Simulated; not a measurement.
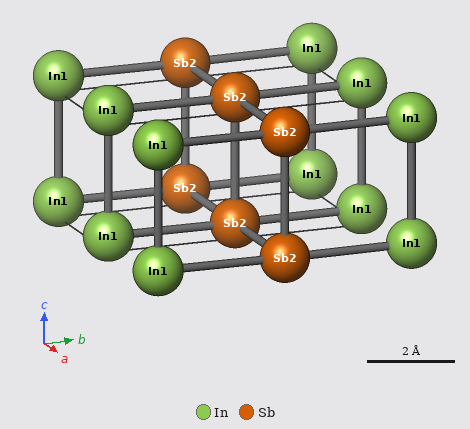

Fig. 1: The structure (ball-and-stick view of the cell of the calculation, repeated 2 × 1 × 2, seen slightly off an axis; atoms are numbered from 1 in the order of the input).

Single-point calculation, with input and output: InSb

- system: InSb (2 atoms in the cell)
- method: DFT LDA, scalar-relativistic, plane waves, PAW, PAW set soft_1, no spin polarisation

The structure derives from a Materials Project entry. Figures and captions count atoms from 1; the log counts them from 0 in places.

What the program printed
```
Warning: [file] the record states the generating functional pbe (its physics header spells it `PBE`), which answers neither for hamiltonian.xc's functional nor for the lda family's — results may be inconsistent (PPs are generated against a specific XC)
Warning: [file] the record states the generating functional pbe (its physics header spells it `PBE`), which answers neither for hamiltonian.xc's functional nor for the lda family's — results may be inconsistent (PPs are generated against a specific XC)
Engine: dft, aarch64-unknown-linux-gnu
Pseudopotentials: kind: paw
Pseudopotential: In, paw, valence charge 13, recommended cutoff 420 eV (normal), [file]
Pseudopotential: Sb, paw, valence charge 15, recommended cutoff 420 eV (normal), [file]
Functional definition: SPW92
  exchange = slater_x
  correlation = pw_c
Crystal: 2 atoms, lattice volume = 59.028 Å³
Basis set: ecut = 420 eV, 1169 PW (Γ)
Bands: 18, of which v1, the nominal top of the filled ones, is band 14 counted from 1 (13 counted from 0)
Symmetry: 4 space group operations
Space group: Pmm2 (ITA 25), of the structure as read, at distance tolerance 3.9e-5 Å
k-points: 320 of 1568 (time reversal used)
Non-local potential: In, projectors of the file, l = 0: 2, l = 1: 2, l = 2: 2, l = 3: 1
Non-local potential: Sb, projectors of the file, l = 0: 2, l = 1: 2, l = 2: 2, l = 3: 1
PAW form: soft (Blöchl's): semilocal exchange-correlation on the pseudo side does not see the compensation charge
PAW frozen core: In, regenerated for the run's functional, and the local potential with it (the file was generated under x = pbe(κ = 0.804, μ = 0.2195149727645171), c = pbe(β = 0.06672455060314922))
PAW frozen core: Sb, regenerated for the run's functional, and the local potential with it (the file was generated under x = pbe(κ = 0.804, μ = 0.2195149727645171), c = pbe(β = 0.06672455060314922))
PAW one-centre angular grid: In, 590 points (default); XC on 64 Gauss nodes
PAW one-centre angular grid: Sb, 590 points (default); XC on 64 Gauss nodes
Initial density: superposition of atomic densities (chi_scale 0.1, normalization cell, long waves kept (reshape's long-wave potential 0.06 eV rms))
Initial wavefunctions: pseudopotential atomic-orbital guess
Functional: x = slater, c = lda
SCF iter   1: F=—  HF=-11793.272769 eV  |F-HF|=—  |Δ(HF+E_count)|=         —  Δρ=2.23e-2  dr2=1.61e0  ethr=3.10e-3  ⟨swp⟩=5.7  Hψ=29285  notcnv=0
preconditioner: auto → Kerker (q_TF=auto, 2.409 Å⁻¹)  [metal: Δε(μ)=0.010 eV  Ē_g=14.039 eV  σ=0.150 eV  W_gap=0.04  n_scr=16 (ndim 8)  ℏωp=20.5 eV  f_vac=0.000  D(μ)=1.00/eV (n_scr^D=2)]
SCF iter   2: F=—  HF=-11793.063291 eV  |F-HF|=—  |Δ(HF+E_count)|=   2.09e-1  Δρ=1.33e-2  dr2=6.31e-1  ethr=3.10e-3  ⟨swp⟩=2.0  Hψ=9286  notcnv=0  defer=18
SCF iter   3: F=—  HF=-11792.944024 eV  |F-HF|=—  |Δ(HF+E_count)|=   1.19e-1  Δρ=2.61e-3  dr2=1.20e-2  ethr=2.25e-3  ⟨swp⟩=2.3  Hψ=7394  notcnv=0  defer=36
SCF iter   4: F=—  HF=-11792.943503 eV  |F-HF|=—  |Δ(HF+E_count)|=   5.21e-4  Δρ=1.30e-3  dr2=1.55e-3  ethr=4.30e-5  ⟨swp⟩=2.0  Hψ=9392  notcnv=0  defer=32
SCF iter   5: F=—  HF=-11792.943318 eV  |F-HF|=—  |Δ(HF+E_count)|=   1.85e-4  Δρ=2.51e-4  dr2=1.03e-4  ethr=5.52e-6  ⟨swp⟩=2.1  Hψ=7114  notcnv=0  defer=32
SCF iter   6: F=—  HF=-11792.943311 eV  |F-HF|=—  |Δ(HF+E_count)|=   6.36e-6  Δρ=5.78e-5  dr2=2.42e-6  ethr=3.69e-7  ⟨swp⟩=2.1  Hψ=7751  notcnv=0  defer=32
SCF iter   7: F=—  HF=-11792.943312 eV  |F-HF|=—  |Δ(HF+E_count)|=   3.38e-7  Δρ=1.84e-5  dr2=2.25e-7  ethr=8.63e-9  ⟨swp⟩=2.1  Hψ=10127  notcnv=0  defer=32
SCF iter   8: F=-11792.943312 eV  HF=-11792.943312 eV  |F-HF|=1.04e-8  |Δ(HF+E_count)|=   4.10e-8  Δρ=5.84e-6  dr2=2.25e-8  ethr=3.57e-10  ⟨swp⟩=11.4  Hψ=43981  notcnv=0
SCF 1 converged in 8 iterations: F = -11792.943312 eV  dr2 = 2.25e-8
  greatest PAW one-centre occupation: 0.997 electrons in one spin orbital (limit 2), on the Sb atom at site 1 (counted from 0), in its partial waves of l = 2
```

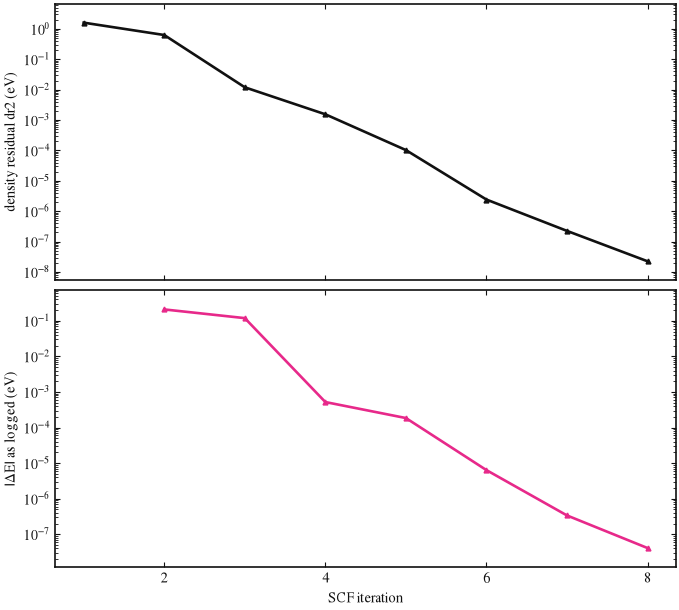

Fig. 2: Convergence of the self-consistent field: density residual dr2 and size of the energy change against the SCF iteration. The residual falls at every step.

```
SCF converged after 8 iterations
Free energy (F): -11792.943312 eV
Harris-Foulkes:  -11792.943312 eV  (|F-HF|=1.04e-8)
Internal energy: -11792.932860 eV  (E = F + TS)
E sigma→0 (E₀):  -11792.938086 eV
Entropy (-TS):   -0.010452 eV (-5.226 meV/atom)
Fermi energy:    9.080933 eV
--- Per-component energies (eV) ---
  E_band       = -215.027632
  E_kinetic    = 381.063562
  E_local      = -2701.311750  (includes V_loc(G=0)·N_el)
  E_nonlocal   = 723.256850
  E_hartree    = 1098.920697
  E_xc         = -241.075062
  E_vxc        = -182.255102  (∫ρ·V_xc dr)
  E_paw        = -8461.486373  (= ΣΔE_a)
  E_vpaw       = -633.622624  (= ΣTr[D̂ρ^β])
  E_aug_tail   = 0.000199  (compensation charges beyond the density's cutoff)
  E_ewald      = -2593.144328
  E_core_change = 0.843345  (= ΣΔE_core)
  E_smearing   = -0.010452  (= −TS)
  E_closure    = 0.000000  (closes the sum)
  Σ components = -11792.943312   (vs F -11792.943312, Δ=0.00e0)
--- Forces (eV/Å), atoms counted from 1 ---
  atom   1  In     0.00000000     0.00000000    -0.00288842
  atom   2  Sb     0.00000000     0.00000000     0.00288835
  max |Σ_I F_I| component: 7.52e-8 eV/Å
--- Stress (GPa, compression-positive) ---
       -3.800880       0.000000       0.000000
        0.000000      -4.127967       0.000000
        0.000000       0.000000      -2.398310
  P = ⅓ Tr σ = -3.4424 GPa (-34.424 kbar)
--- Band table (eV; the first three rows and the last of 320) ---
  k-point 0: bands = ["-19.9418", "-19.7872", "-19.7312", "-19.7177", "-19.7121", "-5.7923", "-5.5490", "-5.2050", "-5.1643", "-5.0914", "-2.5410", "2.1026", "4.5703", "12.7591", "13.8708", "13.9088", "17.0514", "17.2578"]
  k-point 1: bands = ["-19.9325", "-19.7854", "-19.7343", "-19.7212", "-19.7118", "-5.7667", "-5.5405", "-5.2038", "-5.1791", "-5.1028", "-2.4590", "2.1856", "4.6554", "12.8427", "12.8603", "14.0001", "17.1677", "17.3658"]
  k-point 2: bands = ["-19.9072", "-19.7795", "-19.7431", "-19.7309", "-19.7110", "-5.7022", "-5.5096", "-5.2199", "-5.2002", "-5.1348", "-2.2135", "2.4374", "4.9055", "11.0183", "13.0879", "14.2652", "15.4909", "17.4419"]
  k-point 319: bands = ["-19.8459", "-19.7821", "-19.7511", "-19.6891", "-19.6557", "-5.5679", "-5.4166", "-5.3729", "-5.1931", "-4.8922", "2.9473", "6.1649", "6.7232", "7.5521", "9.2103", "9.5827", "12.2794", "13.5110"]
```

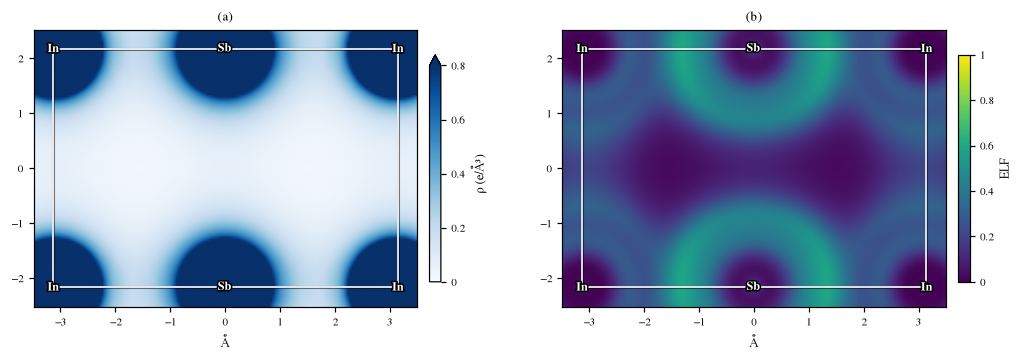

Fig. 3: (a) valence pseudo-density; (b) ELF on the (101) plane of the conventional cell. Atoms in the plane: In and Sb. Away from the nuclei the density in this plane falls to 0.02 e/Å³ at its lowest. In a PAW calculation such maps are meaningful between the atoms, not at the nuclei.

This output came from the following input.

Input file
```yaml
crystal:
  lattice:
    - [3.1268712844, 0.0, 0.0]
    - [0.0, 6.2717220925, 0.0]
    - [0.0, 0.0, 3.0099435316]
  atoms:
    - { symbol: In, position: [0.0, 0.0, 0.1278553868] }
    - { symbol: Sb, position: [0.0, 0.5, 0.1221446132] }
basis:
  ecutwfc: 420
kpoints:
  mp_grid: { grid: [14, 8, 14] }
hamiltonian:
  xc: lda
  pseudopotentials: { kind: paw, paw: { folder: soft_1 } }
scf:
  occupations: { method: gaussian, width: 0.15 }
output:
  forces: true
  stress: true
  eigenvalues: true
  write_density: true
  write_potential: true
  elf: true
  volumetric_format: npy
```

Run as:
```bash
dft run input.yaml --threads 2 --pin off --max-ram 4096MiB --backend cpu --events-out ev --progress --plain --runs-dir out
```

Key numbers

| quantity | value |
| --- | --- |
| outcome | converged |
| space group (tolerance 0.01 Å) | Pmm2 (25) |
| electrons treated | 28 |
| free energy | −11792.9433 eV |
| Fermi energy | 9.081 eV |
| gap on the k-point mesh | none (metallic) |
| pressure | −3.44 GPa |
| largest force (length of the vector) | 0.003 eV/Å |
| hardware | 2 threads of Arm Neoverse N1, 98 GiB of memory available, shared host |
| wall time | 43 s (CPU time 83 s) |
| peak memory | 0.57 GiB |

Remarks

The program warns: the PAW datasets were made with another functional.
